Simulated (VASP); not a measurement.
# LaP: the relaxed cell at several levels

Aim: relax LaP at several levels and hold each cell against experiment. The levels: PBEsol, LDA, PBE, r2SCAN and PBEsol + D3(BJ). The start is a cell from a database of measured crystal structures.

Main program and level: VASP 6.6.1; PBEsol; plane waves and PAW (La, P), in the first sound run; inputs show where later runs differ.

### 1. Set-up

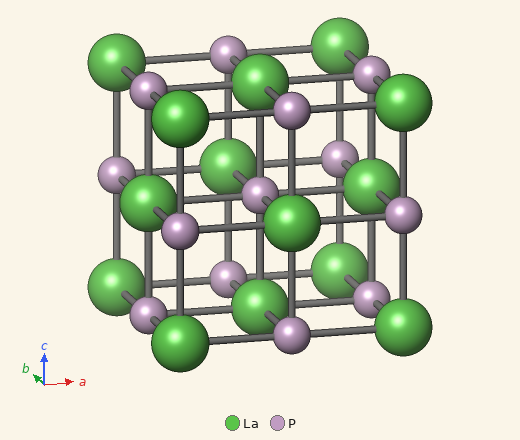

The starting structure, seen slightly off an axis (lanthanum green, phosphorus pink). This picture shows the conventional cell, with its axes. Some periodic images of atoms are drawn too.

As a file:

```xyz
2
Lattice="0.0000 3.0125 3.0125 3.0125 0.0000 3.0125 3.0125 3.0125 0.0000" Properties=species:S:1:pos:R:3 pbc="T T T"
La    0.0000    0.0000    0.0000
P     3.0125    3.0125    3.0125
```

### 2. Relaxation with PBEsol

The start need not lie at this functional's minimum. ISIF = 3 frees volume, shape and positions, and EDIFFG sets the threshold on forces and stress at which the search stops. PBEsol restores the gradient expansion of exchange and is tuned for the cells of solids.

Contents of INCAR:

```
SYSTEM = LaP
PREC = Accurate
ENCUT = 520
EDIFF = 1E-06
NELM = 100
ISMEAR = -1
SIGMA = 0.05
LREAL = .FALSE.
ALGO = Normal
GGA = PS
NBANDS = 14
LASPH = .TRUE.
LORBIT = 11
LWAVE = .FALSE.
LCHARG = .FALSE.
KPAR = 2
IBRION = 2
NSW = 60
ISIF = 3
EDIFFG = -0.01
```

Contents of POSCAR:

```
LaP
1.0
    0.0000000000      3.0125000000      3.0125000000
    3.0125000000      0.0000000000      3.0125000000
    3.0125000000      3.0125000000      0.0000000000
La P
1 1
Direct
    0.0000000000      0.0000000000      0.0000000000
    0.5000000000      0.5000000000      0.5000000000
```

Contents of KPOINTS:

```
Automatic mesh
0
Gamma
8 8 8
0 0 0
```

Potentials, in the order of the species: La and P (PBE family, release 64).

On the command line:

```bash
$ mpirun -np 2 vasp_std
```

What it wrote:

```text
[banner, memory and clock lines left out]
running    2 mpi-ranks, on    1 nodes
 distrk:  each k-point on    1 cores,    2 groups
 distr:  one band on    1 cores,    1 groups

 POSCAR found type information on POSCAR LaP
 POSCAR found :  2 types and       2 ions
|                                                                             |
|               ----> ADVICE to this user running VASP <----                  |
|                                                                             |
|     You enforced a specific xc type in the INCAR file but a different       |
|     [... a line on the potential file left out ...]
|     I HOPE YOU KNOW WHAT YOU ARE DOING!                                     |
|                                                                             |

 LDA part: xc-table for (Slater+PW92), standard interpolation
 POSCAR, INCAR and KPOINTS ok, starting setup
 FFT: planning ... GRIDC
 FFT: planning ... GRID_SOFT
 FFT: planning ... GRID
 WAVECAR not read
 entering main loop
       N       E                     dE             d eps       ncg     rms          rms(c)
DAV:   1     0.131039543365E+03    0.13104E+03   -0.57424E+03   820   0.148E+03
DAV:   2     0.521168831890E+00   -0.13052E+03   -0.12213E+03  1036   0.211E+02
DAV:   3    -0.138932480512E+02   -0.14414E+02   -0.13790E+02  1204   0.105E+02
DAV:   4    -0.144959870470E+02   -0.60274E+00   -0.59929E+00  1482   0.188E+01
DAV:   5    -0.145301671087E+02   -0.34180E-01   -0.34155E-01  1252   0.369E+00    0.393E+00
DAV:   6    -0.142318583994E+02    0.29831E+00   -0.11781E+00  1354   0.498E+00    0.262E+00
DAV:   7    -0.142185692318E+02    0.13289E-01   -0.67432E-02  1374   0.166E+00    0.123E+00
DAV:   8    -0.142175837197E+02    0.98551E-03   -0.21640E-02  1268   0.164E+00    0.211E-01
DAV:   9    -0.142181227505E+02   -0.53903E-03   -0.21803E-03  1474   0.416E-01    0.175E-01
DAV:  10    -0.142189256302E+02   -0.80288E-03   -0.59312E-03  1230   0.747E-01    0.586E-02
DAV:  11    -0.142187965254E+02    0.12910E-03   -0.15390E-03  1478   0.419E-01    0.430E-02
DAV:  12    -0.142188610617E+02   -0.64536E-04   -0.21571E-04  1326   0.100E-01    0.336E-02
DAV:  13    -0.142188872543E+02   -0.26193E-04   -0.17240E-04  1280   0.893E-02    0.162E-02
DAV:  14    -0.142188922695E+02   -0.50152E-05   -0.68703E-05  1436   0.625E-02    0.593E-03
DAV:  15    -0.142188923096E+02   -0.40151E-07   -0.52605E-06  1368   0.159E-02
   1 F= -.14218892E+02 E0= -.14217509E+02  d E =-.142189E+02
 curvature:   0.00 expect dE= 0.000E+00 dE for cont linesearch  0.000E+00
 trial: gam= 0.00000 g(F)=  0.178E-60 g(S)=  0.264E-01 ort = 0.000E+00 (trialstep = 0.100E+01)
 search vector abs. value=  0.264E-01
 bond charge predicted
       N       E                     dE             d eps       ncg     rms          rms(c)
DAV:   1    -0.143564480254E+02   -0.13756E+00   -0.43148E+00  1082   0.197E+01    0.184E+00
DAV:   2    -0.142547875840E+02    0.10166E+00   -0.27886E-01  1274   0.734E+00    0.922E-01
DAV:   3    -0.142203621064E+02    0.34425E-01   -0.17474E-01  1314   0.430E+00    0.300E-01
DAV:   4    -0.142205344510E+02   -0.17234E-03   -0.12257E-02  1398   0.117E+00    0.187E-01
DAV:   5    -0.142207357100E+02   -0.20126E-03   -0.92766E-04  1376   0.263E-01    0.125E-01
DAV:   6    -0.142209995343E+02   -0.26382E-03   -0.89428E-04  1346   0.286E-01    0.165E-02
DAV:   7    -0.142210058343E+02   -0.63000E-05   -0.62536E-05  1372   0.584E-02    0.161E-02
DAV:   8    -0.142210102884E+02   -0.44541E-05   -0.25695E-05  1224   0.437E-02    0.347E-03
DAV:   9    -0.142210110650E+02   -0.77665E-06   -0.67080E-06  1440   0.205E-02
   2 F= -.14221011E+02 E0= -.14219322E+02  d E =-.211876E-02
 trial-energy change:   -0.002119  1 .order   -0.001745   -0.026375    0.022885
 step:   0.5467(harm=  0.5354)  dis= 0.00000  next Energy=   -14.226163 (dE=-0.727E-02)
 bond charge predicted
       N       E                     dE             d eps       ncg     rms          rms(c)
DAV:   1    -0.142543203066E+02   -0.33310E-01   -0.87138E-01  1066   0.862E+00    0.844E-01
DAV:   2    -0.142326794444E+02    0.21641E-01   -0.68254E-02  1348   0.361E+00    0.407E-01
DAV:   3    -0.142261963481E+02    0.64831E-02   -0.33827E-02  1354   0.191E+00    0.123E-01
DAV:   4    -0.142261602790E+02    0.36069E-04   -0.14097E-03  1414   0.358E-01    0.811E-02
DAV:   5    -0.142261899799E+02   -0.29701E-04   -0.22452E-04  1400   0.126E-01    0.557E-02
DAV:   6    -0.142261982732E+02   -0.82933E-05   -0.38101E-05  1506   0.465E-02    0.361E-02
DAV:   7    -0.142262005453E+02   -0.22722E-05   -0.79619E-05  1196   0.885E-02    0.336E-03
DAV:   8    -0.142262007223E+02   -0.17700E-06   -0.11773E-05  1436   0.254E-02    0.198E-03
DAV:   9    -0.142262008257E+02   -0.10340E-06   -0.34802E-07   738   0.594E-03
   3 F= -.14226201E+02 E0= -.14224600E+02  d E =-.730852E-02
 curvature:  -0.27 expect dE=-0.760E-08 dE for cont linesearch -0.760E-08
 trial: gam=-0.00104 g(F)=  0.316E-64 g(S)=  0.284E-07 ort = 0.274E-04 (trialstep = 0.909E+00)
 search vector abs. value=  0.100E-09
 reached required accuracy - stopping structural energy minimisation
```

It took 21 s on 2 MPI ranks of Intel Xeon 6975P-C (Granite Rapids), shared host; peak memory 0.38 GiB.

Lines that name or quote the potential files are left out of all logs, and their timing lines are given in words.

OUTCAR, selected parts (step 2):

```text
ion  position               nearest neighbor table
   1  0.000  0.000  0.000-   2 3.01   2 3.01   2 3.01   2 3.01   2 3.01   2 3.01
   2  0.500  0.500  0.500-   1 3.01   1 3.01   1 3.01   1 3.01   1 3.01   1 3.01

  LATTYP: Found a face centered cubic cell.
 ALAT       =     6.0250000000

 Subroutine GETGRP returns: Found 48 space group operations
 (whereof 48 operations were pure point group operations)

The static configuration has the point symmetry O_h .

 Found     29 irreducible k-points:

   k-points           NKPTS =     29   k-points in BZ     NKDIM =     29   number of bands    NBANDS=     14

   dimension x,y,z NGX =    32 NGY =   32 NGZ =   32
   dimension x,y,z NGXF=    64 NGYF=   64 NGZF=   64

   ENCUT  =  520.0 eV  38.22 Ry    6.18 a.u.   7.92  7.92  7.92*2*pi/ulx,y,z

   NELECT =      16.0000    total number of electrons

 k-points in reciprocal lattice and weights: Automatic mesh
   0.00000000  0.00000000  0.00000000       0.002
   0.12500000  0.00000000  0.00000000       0.016
   0.25000000  0.00000000  0.00000000       0.016
   0.37500000  0.00000000  0.00000000       0.016
   0.50000000  0.00000000  0.00000000       0.008
   0.12500000  0.12500000  0.00000000       0.012
   0.25000000  0.12500000  0.00000000       0.047
   0.37500000  0.12500000  0.00000000       0.047
   0.50000000  0.12500000  0.00000000       0.047
[...]
-0.37500000  0.50000000  0.12500000       0.023
  -0.25000000  0.50000000  0.25000000       0.012

 average (electrostatic) potential at core
       1 -96.3709       2 -80.1862

 E-fermi :   6.5670

 k-point     1 :       0.0000    0.0000    0.0000
  band No.  band energies     occupation
      1     -25.0493      2.00000
      2      -8.5705      2.00000
      3      -8.5705      2.00000
      4      -8.5705      2.00000
      5      -2.6336      2.00000
      6       6.6922      0.15105
      7       6.6922      0.15105
      8       6.6922      0.15105
      9       8.3112      0.00000
     10       8.3112      0.00000
    ...

 k-point     2 :       0.1250    0.0000    0.0000
  band No.  band energies     occupation
    ...
      4      -8.5789      2.00000
      5      -2.4082      2.00000
      6       5.9856      1.99998
      7       6.2369      1.99729
      8       6.2369      1.99729
      9       8.3417      0.00000
     10       8.5373      0.00000
     11       8.5373      0.00000
     12       9.5262      0.00000
     13       9.5262      0.00000
    ...

 k-point     3 :       0.2500    0.0000    0.0000
  band No.  band energies     occupation
    ...
      4      -8.5990      2.00000
      5      -1.8635      2.00000
      6       4.7866      2.00000
      7       5.5242      2.00000
      8       5.5242      2.00000
      9       8.5036      0.00000
     10       9.0372      0.00000
     11       9.0372      0.00000
     12       9.7625      0.00000
     13       9.7625      0.00000
    ...

  Total       -0.0006264     -0.0006264     -0.0006264      0.0000000      0.0000000     -0.0000000
  in kB       -0.0188004     -0.0188004     -0.0188004      0.0000000      0.0000000     -0.0000000
  external PRESSURE =      -0.0188004 kB  Pullay stress =       0.0000000 kB

  energy-cutoff  :      520.00
  volume of cell :       53.38
      direct lattice vectors                 reciprocal lattice vectors
     0.000000000  2.988516169  2.988516169    -0.167307109  0.167307109  0.167307109
     2.988516169  0.000000000  2.988516169     0.167307109 -0.167307109  0.167307109
     2.988516169  2.988516169  0.000000000     0.167307109  0.167307109 -0.167307109

 POSITION                                       TOTAL-FORCE (eV/Angst)
 -----------------------------------------------------------------------------------
      0.00000      0.00000      0.00000        -0.000000     -0.000000      0.000000
      2.98852      2.98852      2.98852         0.000000      0.000000     -0.000000
 -----------------------------------------------------------------------------------
    total drift:                                0.000000     -0.000000     -0.000000

  FREE ENERGIE OF THE ION-ELECTRON SYSTEM (eV)
  ---------------------------------------------------
  free  energy   TOTEN  =       -14.2262008257 eV

  energy  without entropy=      -14.2229982278  energy(sigma->0) =      -14.22459953

 reached required accuracy - stopping structural energy minimisation

 total charge
# of ion       s       p       d       f       tot
--------------------------------------------------
    1        2.034   5.651   0.699   0.129   8.513
    2        1.038   1.499   0.000   0.000   2.537
--------------------------------------------------
tot          3.072   7.151   0.699   0.129  11.050

[... 3 further parts left out ...]
```

CONTCAR:

```
LaP
   1.00000000000000
     0.0000000000000000    2.9885161690204347    2.9885161690204347
     2.9885161690204347    0.0000000000000000    2.9885161690204347
     2.9885161690204347    2.9885161690204347    0.0000000000000000
  La              P
     1     1
Direct
     0.0000000000000000    0.0000000000000000    0.0000000000000000
     0.5000000000000000    0.5000000000000000    0.5000000000000000
```

The k-mesh is coarse for a metal. The PAW data sets were made with PBE, which is usual practice but a small mismatch for other functionals. The run keeps the 48 symmetry operations of its start, so it cannot find a distortion of lower symmetry.

The steps of the relaxation:

```
step  energy less that of the first step (eV)  largest force (eV/Å)  pressure (GPa)  volume (Å³)
   1                                   0.0000                0.0000           -1.77        54.68
   2                                  -0.0021                0.0000            1.60        52.32
   3                                  -0.0073                0.0000            0.00        53.38
```

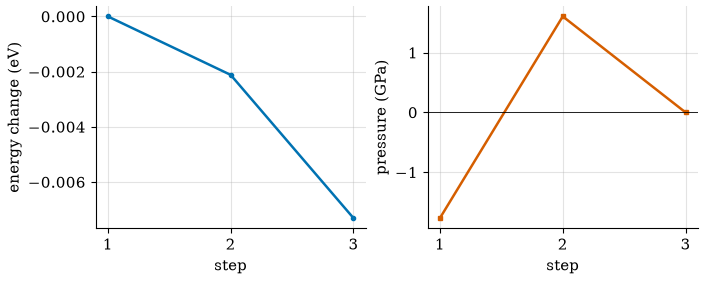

Energy and pressure along the relaxation.

```
conventional cell, symmetrised  before  after  change
                         a (Å)   6.025  5.977  -0.8 %
                         b (Å)   6.025  5.977  -0.8 %
                         c (Å)   6.025  5.977  -0.8 %
              volume (Å³/atom)   27.34  26.69  -2.4 %
```

Final coordinates:

```xyz
2
Lattice="0.0000 2.9885 2.9885 2.9885 0.0000 2.9885 2.9885 2.9885 0.0000" Properties=species:S:1:pos:R:3 pbc="T T T"
La    0.0000    0.0000    0.0000
P     2.9885    2.9885    2.9885
```

This step gave:

- electrons: 16
- bands: 14
- irreducible k-points: 29
- symmetry operations: 48
- free energy (TOTEN): -14.23 eV
- energy at zero smearing: -14.22 eV
- Fermi energy: 6.567 eV
- pressure: -0.001880 GPa
- metallic: yes
- SCF cycles over all ionic steps: 33

It ends with forces that vanish by symmetry and a pressure of 0.00 GPa. The volume lies -2.4 % from that of the database's start, which holds the thermal and zero-point expansion of its experiment. The conventional cell has a = 5.977 Å.

(Part 1 of 3 ends here.)

[Lines on the potential files, build, host, timing and source positions are cut from VASP's logs without a mark.]

[Logs are printed without paths, hosts, clocks, repeated set-up lines and the standing remarks that a program may print on its own settings, such as how far it seeks lower states.]

[Hosts, paths, dates, database ids (printed as entryN), source tags and the programs' standing remarks are cut or masked in the printed files.]

[A measured line is paired with the nearest computed mode of its activity, which favours agreement.]

[In band tables of VASP the shares of atoms and orbitals are scaled to a sum of 1 inside the atoms' spheres.]
